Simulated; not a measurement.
# Band structure of InSe, by element

Two layers of InSe, with a = 3.954 Å in the plane. Computed with PBEsol and spin–orbit coupling (a plane-wave cutoff of 420 eV and 12 × 12 × 1 k-points). The size of the dots shows how much of each state lies on each element, as shares of the weight projected on atoms.

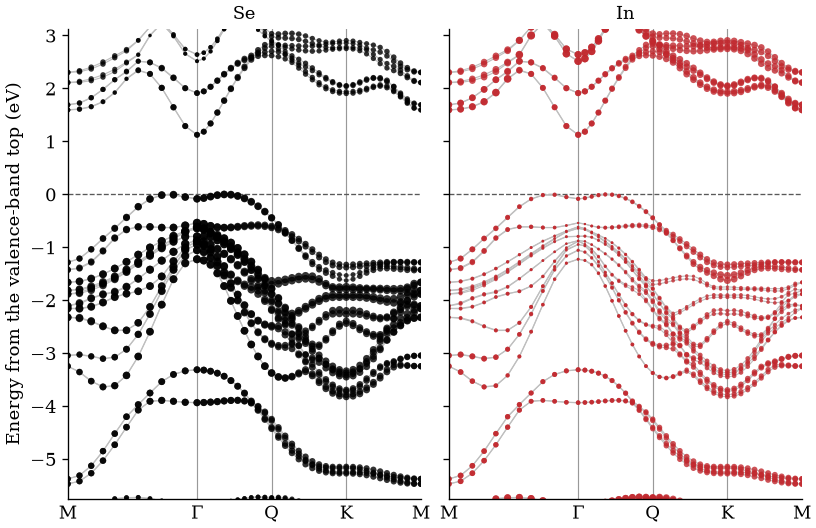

At the valence-band top, between Γ and Q (about 36 % of the way from Γ), 78 % of the weight lies on Se and 22 % on In. At the conduction-band bottom, at Γ, 52 % of the weight lies on In and 48 % on Se. Along this path the valence-band top lies between Γ and Q (about 36 % of the way from Γ) and the conduction-band bottom at Γ. That makes an indirect gap of 1.12 eV. Vertical transitions start at 1.21 eV, at Γ. Another maximum, between Γ and M (about 18 % of the way from Γ), lies only 5 meV lower. PBEsol as a rule gives too small a gap, so the measured one is probably larger.

Cost of the run (SCF, fields at the nuclei and bands, PBEsol+D3(BJ), spin-orbit, InSe, 8 atoms, k-mesh 12×12×1, cutoff 420 eV): 4.2 min of wall time on 4 threads of Intel Xeon 6975P-C (Granite Rapids), shared host.
